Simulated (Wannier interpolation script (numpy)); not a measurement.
# How Nb turns charge current into spin current

Nb in the cubic space group Im3̄m, a = 3.328 Å. The run is a PBE calculation with spin–orbit coupling in the unnamed code; Wannier functions (6 × 6 × 6 k-points) carry it to the 132 × 132 × 132 points of the sum, with Fermi occupations at 100 K. In σ^z_xy the upper letter is the direction of the spin, the lower ones those of current and field. The unit, (ħ/e) S/cm, gives half the numbers of ħ/2e. In this cubic crystal one number holds for every such set of perpendicular axes, up to the sign.

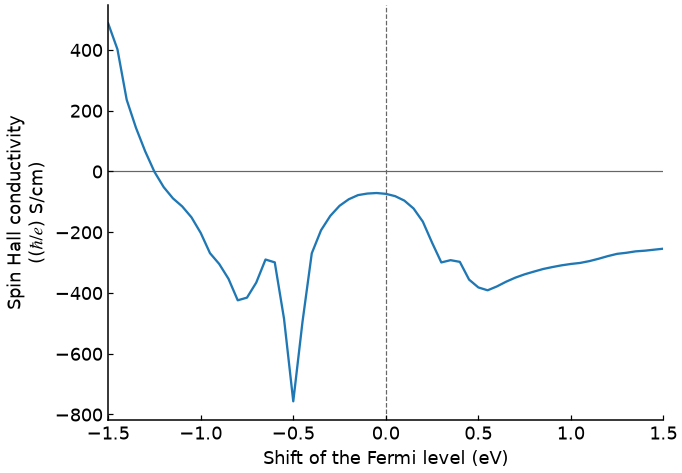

The spin Hall conductivity of the neutral crystal, at zero shift, is −74 (ħ/e) S/cm. It is sensitive to the filling: within 0.1 eV to either side it ranges from −96 to −71 (ħ/e) S/cm. The curve crosses zero at about −1.25 eV. The curve lies farthest from zero at −0.50 eV, with −757 (ħ/e) S/cm. Quantum ESPRESSO, with its own potentials, gives −71 (ħ/e) S/cm for the same cell. Small kinks in the curve can come from the finite mesh. The bands are held fixed while the Fermi level moves. This is the intrinsic part alone; skew scattering and side jump are left out.

Measured cost: 60 s on 2 threads of Arm Neoverse V1, shared host (Wannier interpolation script, sums over meshes up to 132×132×132, PBE, spin-orbit, Nb, 1 atom, k-mesh 6×6×6, cutoff 890 eV). The earlier runs whose files it reads are not counted.
